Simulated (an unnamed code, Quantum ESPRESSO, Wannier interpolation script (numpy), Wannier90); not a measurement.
# Turning the moments of MnHg, part 2 of 2

Aim: see how the Hall vector of MnHg follows the direction of the moments.

unnamed code; PBE, plane waves, spinors with spin–orbit coupling; Wannier interpolation.

So far. Step 4 (Berry-phase sums): On the meshes from coarse to fine the spin Hall component z:xy at 300 K reads 102, 112 and 112 (hbar/e) S/cm. The last step changes it by under 1 %, so at the Fermi energy the sum has settled for this model. Step 5 (SCF on spinors, the unnamed code): The run ends ferromagnetic, in the typed pattern.

### Step 7. Sums over the zone

Level of this step: Wannier interpolation of PBE plane-wave DFT on spinors with spin-orbit coupling, norm-conserving fully relativistic potentials; rigid bands, intrinsic parts; majority spin along the axis (Wannier interpolation script (numpy)).

The script again builds its own model from the overlaps and sums it.

Contents of berry.in:

```
seed = w
model = projections
fermi_energy = 16.70515
temperature = 300
threads = 2
electrons = 19
moments = 3.618 -0.000 -0.000  0.020 -0.000 -0.000
meshes = 16 16 16  32 32 32  48 48 48
reduce_mesh = true
outer_window = 6.7 52.88
frozen_window = 6.7 19.71
subspace_iterations = 15
spread_steps = 150
start = atomic
l_leaves_out = 2 5  # p shells of the metals
broadening = 0.2
plane = -0.5 -0.5 -0.0  1 0 0  0 1 0
plane_points = 61
node_window = 0.2
node_mesh = 14
tight_binding_limit = true
bands_file = bands.tsv
path = 0 0 0  0 0.5 0  0.5 0.5 0  0 0 0  0 0 0.5  0 0.5 0.5
check_window = 1.5
```

Launch:

```console
> python berry.py berry.in
```

Log:

```text
Wannier interpolation of Berry-phase quantities

 bands 92, functions 36, k-points 64 (4 4 4), neighbours 6
 states in the outer window: 66 to 75; frozen: 22 to 26
 subspace: Omega_I = 25.4765 A^2 after 15 iterations; least singular value of the projections 1.17e-01; spread descent 150 steps; share on the trial orbitals 0.9875
 total spread 31.5073 A^2
   n      centre (A)                     spread (A^2)
   1    1.6514    0.9500    1.6580     1.0082
   2    1.6700    2.3359    1.6551     1.0079
   3    1.6451    1.6428    0.9614     1.0098
   4    1.6472    1.6460    2.3612     1.0177
   5    0.9491    1.6366    1.6554     1.0121
   6    0.9477    1.6651    1.6588     1.0158
[...]
sums are averaged over 8 operations of the point group (4 with time reversal)
 Fermi level of the model for 19 electrons at 300 K: 16.6394 eV (-66 meV from the typed one)

 bands on the path within 1.5 eV of the Fermi level: miss against the run's own, r.m.s. 20.8 meV, largest 136 meV (684 levels)
 model ready after 15 s

 anomalous Hall conductivity at the Fermi level (S/cm)
   mesh            T = 0: yz          zx          xy    |  T: yz          zx          xy       seconds   points summed
   16   16   16        -58.0         0.0         0.0  |       -83.9         0.0         0.0       4.6      4096
   32   32   32        143.0         0.0         0.0  |        13.5         0.0         0.0       8.9      8000
   48   48   48        -58.1         0.0         0.0  |       -31.7         0.0         0.0      24.2     21952
 mesh 16 16 16: spin Hall z:xy x:yz y:zx     -78.6      92.1     -92.6; orbital     997.4    1037.1    1004.3; Nernst  -0.651   0.000   0.000
 mesh 32 32 32: spin Hall z:xy x:yz y:zx     -75.4     111.7     -30.1; orbital    1028.0    1018.4    1013.4; Nernst   0.476   0.000   0.000
 mesh 48 48 48: spin Hall z:xy x:yz y:zx     -85.4      91.5     -18.6; orbital    1031.2    1022.6    1007.7; Nernst   0.064   0.000   0.000
 without the off-diagonal position elements, mesh 32 32 32, at T:        24.0         0.0         0.0
 largest part removed by the averaging on the shifted mesh 16 16 16 (noise of model and mesh): ahc 4, shc 17, ohc 14

 at the Fermi level, T = 300 K: states below 19.001, density of states 1.305 /eV a cell
 anomalous Nernst conductivity yz zx xy (A/(m K)):     0.064     0.000     0.000
 plasma energies xx yy zz (eV):    5.676    5.883    5.993
 spin moment of the model (muB):    3.995    0.000    0.000
 orbital moment about the atoms (muB):   0.0112   0.0000   0.0000
 spin Hall conductivity ((hbar/e) S/cm); rows current, columns field
   x         0.0        0.0        0.0
             0.0        0.0       91.5
             0.0      -88.9        0.0
   y         0.0        0.0       90.1
             0.0        0.0        0.0
           -18.6        0.0        0.0
   z         0.0      -85.4        0.0
            17.9        0.0        0.0
             0.0        0.0        0.0
 orbital (atom-centred) Hall conductivity ((hbar/e) S/cm); rows current, columns field
   x         0.0        0.0        0.0
             0.0        0.0     1022.6
             0.0    -1018.5        0.0
   y         0.0        0.0    -1055.9
             0.0        0.0        0.0
          1007.7        0.0        0.0
   z         0.0     1031.2        0.0
          -989.6        0.0        0.0
             0.0        0.0        0.0
[...]
curvature map on 61 x 61 points: largest |Omega| x y z (A^2)       23.7       44.5       14.5

 touching points of neighbouring bands within 0.2 eV: 16 found (3 s; the search isn't exhaustive)
    k (fractional)              lower band  E-EF (eV)  Chern number
   0.0013  -0.2720   0.0541       19       0.164 line or unresolved
  -0.0025  -0.2735  -0.0675       19       0.165 line or unresolved
  -0.1818  -0.1787   0.0956       18       0.124 line or unresolved
   0.1805   0.1770   0.0925       18       0.128 line or unresolved
  -0.0016   0.3061   0.1908       19       0.082       -1
  -0.1744   0.1127  -0.1700       18       0.141 line or unresolved
   0.0006  -0.2702   0.0289       19       0.162 line or unresolved
  -0.0001  -0.0025  -0.2635       19       0.150 line or unresolved
  -0.2672  -0.0003   0.0000       19       0.161 line or unresolved
  -0.0049  -0.0710   0.2683       19       0.155 line or unresolved
   0.0010   0.2704  -0.0325       19       0.162 line or unresolved
   0.0003   0.2696  -0.0123       19       0.161 line or unresolved
   0.0026  -0.2987   0.1730       19       0.122 line or unresolved
   0.2672  -0.0001   0.0002       19       0.161 line or unresolved
  -0.0025   0.2150  -0.3121       19       0.030 line or unresolved
   0.0000  -0.0014   0.2635       19       0.150 line or unresolved

 done after 65 s
```

Run time: 65 s. Hardware: 2 threads of Intel Xeon 6975P-C (Granite Rapids), shared host; peak memory 0.32 GiB; 1.9 min of CPU time.

Counting electrons on the dense mesh moves the Fermi energy by -66 meV from the typed one; the mesh and smearing of the self-consistent run and the miss of the model all enter. All sums of the script use the moved value.

The model follows the run's bands within 1.5 eV of the Fermi energy to 21 meV r.m.s. and 136 meV at worst, inside the 50 and 400 meV that were set as limits.

On the meshes from coarse to fine the Hall conductivity along the spin axis at 300 K reads -84, 14 and -32 S/cm. The last step changes it by about 143 %, so the sum is not converged.

On the meshes from coarse to fine the spin Hall component x:yz at 300 K reads 92, 112 and 92 (hbar/e) S/cm. The last step changes it by about 22 %, so the sum is not converged.

T = 300 K, mesh [48, 48, 48]. Table of anomalous Hall conductivity, yz by shift of the Fermi energy, zero at the neutral filling:

| shift of the Fermi energy (eV) | anomalous Hall conductivity, yz (S/cm) |
| --- | --- |
| -1.50 | -170 |
| -1.25 | -281 |
| -1.00 | -282 |
| -0.75 | -370 |
| -0.50 | -228 |
| -0.25 | -109 |
| 0.00 | -31.7 |
| 0.25 | -110 |
| 0.50 | -317 |
| 0.75 | -192 |
| 1.00 | 104 |
| 1.25 | -88.7 |
| 1.50 | 573 |

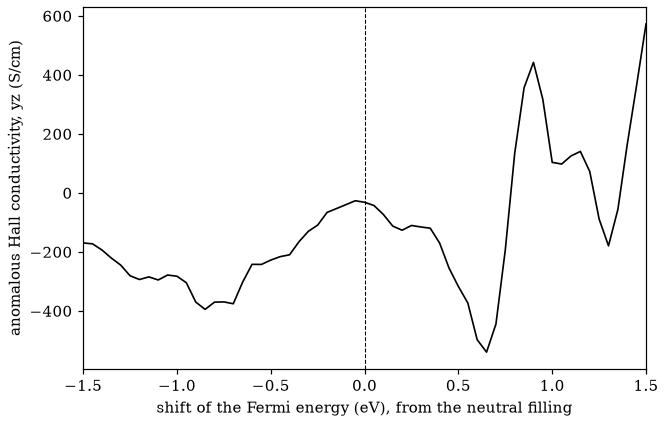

Anomalous Hall conductivity, yz against shift of the Fermi energy.

T = 300 K, mesh [48, 48, 48]. Spin Hall conductivity, x:yz against shift of the Fermi energy, zero at the neutral filling:

| shift of the Fermi energy (eV) | spin Hall conductivity, x:yz ((hbar/e) S/cm) |
| --- | --- |
| -1.4 | 197 |
| -1.2 | 152 |
| -1.0 | 135 |
| -0.8 | 179 |
| -0.6 | 174 |
| -0.4 | 155 |
| -0.2 | 134 |
| 0.0 | 91.5 |
| 0.2 | 2.9 |
| 0.4 | -102 |
| 0.6 | -255 |
| 0.8 | -254 |
| 1.0 | -182 |
| 1.2 | -70.8 |
| 1.4 | -105 |

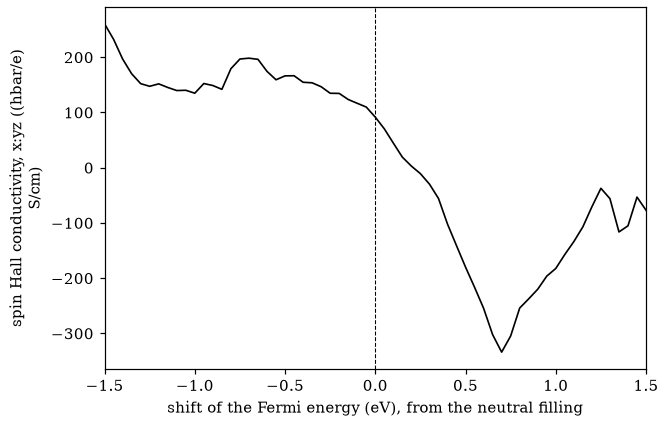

Spin Hall conductivity, x:yz against shift of the Fermi energy.

### Step 8. The runs together

| run | Hall conductivity along the spin axis (S/cm) | miss along the path near the Fermi energy, r.m.s. (eV) | Hall vector (S/cm) |
| --- | --- | --- | --- |
| spin along (0.00, 0.00, 1.00) | 7 | 0.0207 | (0, 0, 7) |
| spin along (1.00, 0.00, 0.00) | -32 | 0.0208 | (-32, 0, 0) |

### Step 9. What came out

| Property | Result |
| --- | --- |
| Hall conductivity along the spin axis, spin along (0.00, 0.00, 1.00) | 7 S/cm, in doubt |
| Hall conductivity along the spin axis, spin along (1.00, 0.00, 0.00) | -32 S/cm, in doubt |

**Reading.** The part along the spin axis is 7 and -32 S/cm for the axes in turn; the spread, 39, is no larger than the last mesh step of the sums (45), so no anisotropy is resolved. In doubt for spin along (0.00, 0.00, 1.00): the Hall value (on the coarsest mesh the averaging over the point group removed a part that isn't small against it). In doubt for spin along (1.00, 0.00, 0.00): the Hall value (not converged in the mesh) and the spin Hall value (not converged in the mesh). The free energy is lowest for spin along (0.00, 0.00, 1.00), by 0.18 meV a cell; on these meshes that difference is a rough guide at best. Only the intrinsic part is computed; wherever there are carriers, scattering adds side-jump and skew parts of either sign. The typed magnetic state was kept; it was not shown to be the lowest, and a real sample may order otherwise.

[Logs and program files are shortened in this print: banners, set-up blocks, solver, clock and traceback lines can be left out without a mark of their own.]

[Logs are printed without paths, hosts, clocks, repeated set-up lines and the standing remarks that a program may print on its own settings, such as how far it seeks lower states.]

[Hosts, paths, dates, database ids (printed as entryN), source tags and the programs' standing remarks are cut or masked in the printed files.]

[Where a cell is said to come from a database of computed structures, the database is the Materials Project.]

[Lattice constants of own cells that a recipe calls measured were typed without a cited source.]

[This study's Quantum ESPRESSO runs used version 7.5.]
